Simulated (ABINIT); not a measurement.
# KF: how lattice vibrations change the gap

Carobbiite (KF), cubic, space group Fm3̄m (No. 225); a = 5.158 Å. The shift comes from the electron–phonon self-energy, computed by ABINIT with LDA and summed on 32 × 32 × 32 phonon wavevectors, taken at the Kohn–Sham energies.

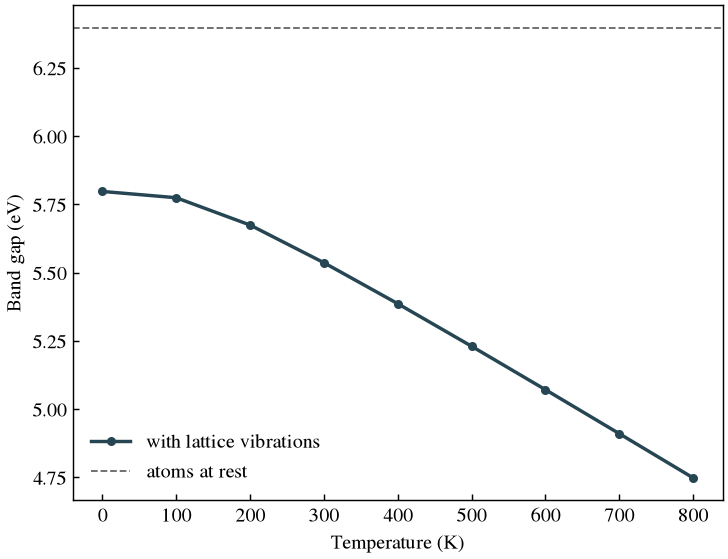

Zero-point motion lowers the gap by 599 meV. At 300 K the shift is −860 meV. Above about 500 K the curve is nearly straight, with a slope of −1.61 meV/K. At the band edges the quasiparticle weight is as low as 0.19, so this simple sum is rough here. Thermal expansion is left out, and the gap of the resting crystal, 6.40 eV, is that of LDA, which is too small as a rule.

Measured cost of this study's runs, whether or not they are used above (ABINIT, LDA, KF, 2 atoms, cutoff 42 Ha, q-mesh 4×4×4), all on 4 MPI ranks of Arm Neoverse V1, shared host:

| run | k-mesh | dense mesh | wall time |
| --- | --- | --- | --- |
| phonons and first-order potentials by linear response | 8×8×8 | – | 72 min |
| electron-phonon self-energy | 32×32×32 | 32×32×32 | 2.2 min |

Each time is that of one step. Some steps read the files of earlier runs, which need not all be listed here.
